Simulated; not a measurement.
# Rb: energies, forces and stress near the listed structure, part 2 of 2

A set of self-consistent runs on Rb under moves of single atoms, further strains and shifts, distortions that keep the symmetry, other functionals, to map its energy surface near the listed cell.

DFT PBE, scalar-relativistic, plane waves, PAW. Earlier steps stand in the parts before.

### 6 A distortion of lower symmetry

Against the listed cell: strain xx, yy, zz, yz, xz, xy = +6.0, +2.7, -1.7, +0.0, -0.3, +0.0 %; atoms moved by 0.03 Å root mean square, at most 0.03 Å.

The input, input.yaml:

```yaml
crystal:
  lattice:
    - [6.0827928, 0.0, -0.016072]
    - [0.0, 4.7631456, 0.0]
    - [-0.034664, 0.0, 12.1711494]
  atoms:
    - { symbol: Rb, position: [0.0421105923, 0.252235618, 0.8926864633] }
    - { symbol: Rb, position: [0.4536148866, 0.747764382, 0.3952408621] }
    - { symbol: Rb, position: [0.5463851134, 0.247764382, 0.6047591379] }
    - { symbol: Rb, position: [0.9578894077, 0.752235618, 0.1073135367] }
basis:
  ecutwfc: 420
kpoints:
  mp_grid: { grid: [6, 8, 4] }
hamiltonian:
  xc: pbe
scf:
  occupations: { method: gaussian, width: 0.1 }
output:
  forces: true
  stress: true
  eigenvalues: true
```

Command:

```
dft run input.yaml --threads 1 --pin off --max-ram 1331MiB --backend cpu --events-out ev --progress --plain --runs-dir out
```

Standard output (excerpt; [...] marks lines left out):

```text
Warning: RAYON_NUM_THREADS=1 ignored (pool sized by the plan → 1); use --threads N
[...]
Pseudopotentials: kind: paw
Pseudopotential: Rb, paw, valence charge 9, recommended cutoff 420 eV (normal), Rb.paw
Functional definition: PBE
[...]
Crystal: 4 atoms, lattice volume = 352.635 Å³
Basis set: ecut = 420 eV, 6843 PW (Γ), exchange–correlation on 90×64×180 points (8 copies of the dense FFT grid, shifted against one another)
Bands: 22, of which v1, the nominal top of the filled ones, is band 18 counted from 1 (17 counted from 0)
Symmetry: 2 space group operations
Space group: P21 (ITA 4), of the structure as read, at distance tolerance 7.1e-5 Å
k-points: 70 of 192 (time reversal used)
[...]
SCF iter   1: F=—  HF=-13067.913329 eV  |F-HF|=—  |Δ(HF+E_count)|=         —  Δρ=8.47e-4  dr2=5.59e-3  ethr=1.77e-3  ⟨swp⟩=8.4  Hψ=7831  notcnv=0
[...]
SCF iter   7: F=-13067.918202 eV  HF=-13067.918202 eV  |F-HF|=2.17e-8  |Δ(HF+E_count)|=   3.25e-7  Δρ=2.66e-6  dr2=7.87e-8  ethr=2.78e-10  ⟨swp⟩=6.0  Hψ=8784  notcnv=0
[...]
SCF converged after 7 iterations
Free energy (F): -13067.918202 eV
[...]
E sigma→0 (E₀):  -13067.909387 eV
Entropy (-TS):   -0.017631 eV (-4.408 meV/atom)
Fermi energy:    2.197540 eV
[...]
--- Forces (eV/Å), atoms counted from 1 ---
  atom   1  Rb     0.20286681     0.00134102    -0.75268372
  atom   2  Rb    -0.21696314    -0.00134102    -0.79584779
  atom   3  Rb     0.21696314    -0.00134102     0.79584779
  atom   4  Rb    -0.20286681     0.00134102     0.75268372
[...]
--- Stress (GPa, compression-positive) ---
       -0.586558      -0.000000       0.050662
       -0.000000       1.706406      -0.000000
        0.050662      -0.000000       1.830026
  P = ⅓ Tr σ = 0.9833 GPa (9.833 kbar)
--- Band table (eV; the first three rows and the last of 70) ---
  k-point 0: bands = ["-27.3040", "-27.2659", "-27.1979", "-27.1719", "-11.6660", "-11.5989", "-11.5400", "-11.4807", "-11.3644", "-11.3169", "-11.2215", "-11.1802", "-11.1642", "-11.1318", "-11.1141", "-11.1057", "0.1247", "1.2818", "1.4049", "2.9955", "3.3482", "3.5528"]
[...]
```

Run time: 36 s. Hardware: 1 thread of an x86-64 CPU, shared host; peak memory 0.76 GiB.

### 7 A change within the space group

What differs from the listed cell: strain xx, yy, zz, yz, xz, xy = +1.4, +8.3, -2.7, +0.0, +0.0, +0.0 %; atoms moved by 0.15 Å root mean square, at most 0.15 Å.

The input, input.yaml:

```yaml
crystal:
  lattice:
    - [5.8217376, 0.0, 0.0]
    - [0.0, 5.026976, 0.0]
    - [0.0, 0.0, 12.0402928]
  atoms:
    - { symbol: Rb, position: [0.0607609902, 0.25, 0.9033003365] }
    - { symbol: Rb, position: [0.4392390098, 0.75, 0.4033003365] }
    - { symbol: Rb, position: [0.5607609902, 0.25, 0.5966996635] }
    - { symbol: Rb, position: [0.9392390098, 0.75, 0.0966996635] }
basis:
  ecutwfc: 420
kpoints:
  mp_grid: { grid: [8, 10, 4] }
hamiltonian:
  xc: pbe
scf:
  occupations: { method: gaussian, width: 0.1 }
output:
  forces: true
  stress: true
  eigenvalues: true
```

Command:

```
dft run input.yaml --threads 1 --pin off --max-ram 1331MiB --backend cpu --events-out ev --progress --plain --runs-dir out
```

Standard output (excerpt; [...] marks lines left out):

```text
Warning: RAYON_NUM_THREADS=1 ignored (pool sized by the plan → 1); use --threads N
[...]
[... 3 set-up lines as earlier in the session ...]
[...]
Crystal: 4 atoms, lattice volume = 352.368 Å³
Basis set: ecut = 420 eV, 6891 PW (Γ), exchange–correlation on 80×72×162 points (8 copies of the dense FFT grid, shifted against one another)
Bands: 22, of which v1, the nominal top of the filled ones, is band 18 counted from 1 (17 counted from 0)
[... 1 set-up line as earlier in the session ...]
Space group: Pnma (ITA 62), of the structure as read, at distance tolerance 7.1e-5 Å
k-points: 90 of 320
[...]
SCF iter   1: F=—  HF=-13067.877337 eV  |F-HF|=—  |Δ(HF+E_count)|=         —  Δρ=1.13e-3  dr2=1.50e-2  ethr=1.77e-3  ⟨swp⟩=8.4  Hψ=10039  notcnv=0
[...]
SCF iter   7: F=-13067.879906 eV  HF=-13067.879906 eV  |F-HF|=1.05e-7  |Δ(HF+E_count)|=   9.06e-7  Δρ=3.52e-6  dr2=7.65e-8  ethr=2.78e-10  ⟨swp⟩=6.2  Hψ=11469  notcnv=0
[...]
SCF converged after 7 iterations
Free energy (F): -13067.879906 eV
[...]
E sigma→0 (E₀):  -13067.870229 eV
Entropy (-TS):   -0.019354 eV (-4.838 meV/atom)
Fermi energy:    2.177248 eV
[...]
--- Forces (eV/Å), atoms counted from 1 ---
  atom   1  Rb     0.29574944     0.00000000    -0.78502307
  atom   2  Rb    -0.29574944     0.00000000    -0.78502307
  atom   3  Rb     0.29574944     0.00000000     0.78502307
  atom   4  Rb    -0.29574944     0.00000000     0.78502307
[...]
--- Stress (GPa, compression-positive) ---
       -0.502023      -0.000000       0.000000
       -0.000000       1.791084       0.000000
        0.000000       0.000000       1.546024
  P = ⅓ Tr σ = 0.9450 GPa (9.450 kbar)
--- Band table (eV; the first three rows and the last of 90) ---
  k-point 0: bands = ["-27.3269", "-27.3237", "-27.2106", "-27.2073", "-11.6597", "-11.6427", "-11.6351", "-11.6176", "-11.3793", "-11.3587", "-11.2248", "-11.2016", "-11.1990", "-11.1504", "-11.1292", "-11.1204", "0.1335", "1.2542", "1.4975", "3.0950", "3.4674", "3.5807"]
[...]
```

Wall time 31 s (1 thread of an x86-64 CPU, shared host); peak memory 0.83 GiB.

### 8 Another functional, on a distorted cell: r2SCAN

Against the listed cell: strain xx, yy, zz, yz, xz, xy = -2.1, -1.9, +1.0, +0.0, +0.0, +0.0 %; atoms moved by 0.03 Å root mean square, at most 0.03 Å.

The input, input.yaml:

```yaml
crystal:
  lattice:
    - [5.6172788, 0.0, 0.0]
    - [0.0, 4.5516544, 0.0]
    - [0.0, 0.0, 12.5012002]
  atoms:
    - { symbol: Rb, position: [0.0503148692, 0.25, 0.8911264972] }
    - { symbol: Rb, position: [0.4496851308, 0.75, 0.3911264972] }
    - { symbol: Rb, position: [0.5503148692, 0.25, 0.6088735028] }
    - { symbol: Rb, position: [0.9496851308, 0.75, 0.1088735028] }
basis:
  ecutwfc: 500
kpoints:
  mp_grid: { grid: [8, 10, 4] }
hamiltonian:
  xc: r2scan
scf:
  occupations: { method: gaussian, width: 0.1 }
output:
  forces: true
  stress: true
  eigenvalues: true
  populations: true
  write_density: true
  write_potential: true
  elf: true
  volumetric_format: npy
```

Command:

```
dft run input.yaml --threads 1 --pin off --max-ram 1331MiB --backend cpu --events-out ev --progress --plain --runs-dir out
```

Standard output (excerpt; [...] marks lines left out):

```text
Warning: RAYON_NUM_THREADS=1 ignored (pool sized by the plan → 1); use --threads N
[...]
[... 1 set-up line as earlier in the session ...]
Pseudopotential: Rb, paw, valence charge 9, recommended cutoff 500 eV (meta_gga), Rb.paw
Functional definition: r2SCAN
[...]
Crystal: 4 atoms, lattice volume = 319.630 Å³
Basis set: ecut = 500 eV, 8141 PW (Γ), exchange–correlation on 180×144×384 points (64 copies of the dense FFT grid, shifted against one another)
Bands: 22, of which v1, the nominal top of the filled ones, is band 18 counted from 1 (17 counted from 0)
[... 1 set-up line as earlier in the session ...]
Space group: Pnma (ITA 62), of the structure as read, at distance tolerance 6.8e-5 Å
k-points: 90 of 320
[...]
SCF iter   1: F=—  HF=-13110.636300 eV  |F-HF|=—  |Δ(HF+E_count)|=         —  Δρ=2.98e-3  dr2=3.70e-2  dr2_τ=3.22e-3  ethr=1.77e-3  ⟨swp⟩=8.6  Hψ=10620  notcnv=0
[...]
SCF iter   8: F=-13110.665208 eV  HF=-13110.665208 eV  |F-HF|=1.81e-8  |Δ(HF+E_count)|=   2.01e-7  Δρ=3.01e-6  dr2=7.20e-8  dr2_τ=2.49e-9  ethr=2.78e-10  ⟨swp⟩=10.2  Hψ=17610  notcnv=0
[...]
SCF converged after 8 iterations
Free energy (F): -13110.665208 eV
[...]
E sigma→0 (E₀):  -13110.656478 eV
Entropy (-TS):   -0.017461 eV (-4.365 meV/atom)
Fermi energy:    2.675223 eV
[...]
--- Forces (eV/Å), atoms counted from 1 ---
  atom   1  Rb     0.18588938     0.00000000    -0.61267975
  atom   2  Rb    -0.18588938     0.00000000    -0.61267975
  atom   3  Rb     0.18588938     0.00000000     0.61267975
  atom   4  Rb    -0.18588938     0.00000000     0.61267975
[...]
--- Stress (GPa, compression-positive) ---
       -0.668393       0.000000       0.000000
        0.000000       1.734102       0.000000
        0.000000       0.000000       1.919710
  P = ⅓ Tr σ = 0.9951 GPa (9.951 kbar)
--- Band table (eV; the first three rows and the last of 90) ---
[... band rows left out ...]
[...]
--- Löwdin populations: 4 sites ---
  site symbol       q [e]
     0     Rb      8.8891
     1     Rb      8.8891
     2     Rb      8.8891
     3     Rb      8.8891
  spilling = 0.012327 (of n_electrons = 36.000000)
```

It took 1.7 min on 1 thread of an x86-64 CPU, shared host; peak memory 1.2 GiB.

By site:

| atom | Löwdin electrons |
| --- | --- |
| Rb1 | 8.89 |
| Rb2 | 8.89 |
| Rb3 | 8.89 |
| Rb4 | 8.89 |

The Löwdin counts miss 0.44 of the 36 electrons, which the atomic orbitals do not span, so they are no charges.

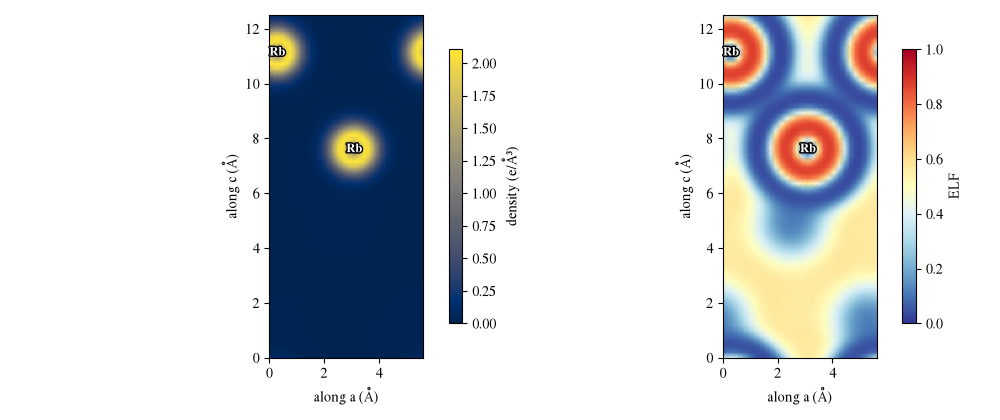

Density (left) and ELF (right) in a lattice plane of the grid's cell (edges 5.62 and 12.50 Å, at 0.250 of the third edge), which holds Rb. Only atoms in the plane are labelled. Both are smooth fields of the valence electrons: close to the nuclei they are not physical.

### 9 All points side by side

This closing draws on all 2 parts.

| step | case | energy (meV/atom) | pressure (GPa) | largest force (eV/Å) | gap on the mesh (eV) |
| --- | --- | --- | --- | --- | --- |
| 2 | a distortion that keeps the symmetry | +0.0 | 1.1 | 0.66 | 0.00 |
| 5 | a single atom displaced | +80.0* | 1.2 | 1.04 | 0.00 |
| 6 | a distortion of lower symmetry | +54.6* | 1.0 | 0.82 | 0.00 |
| 7 | a change within the space group | +64.4 | 0.9 | 0.84 | 0.00 |
| 8 | another functional, on a distorted cell: r2SCAN | n/a | 1.0 | 0.64 | 0.00 |

Energies are counted from step 2, with the smearing taken to zero; a star marks another k mesh, which can shift energies by itself, so starred rows don't rank against the others. Other atoms or functionals have another zero of energy (n/a). A gap of 0.00 means none on the mesh at this level.

**Reading.** Among the distorted cells of the listed formula and level the largest force, 1.04 eV/Å, acts on Rb2 in step 5. The distorted cells of the listed formula and level show no gap on the mesh.
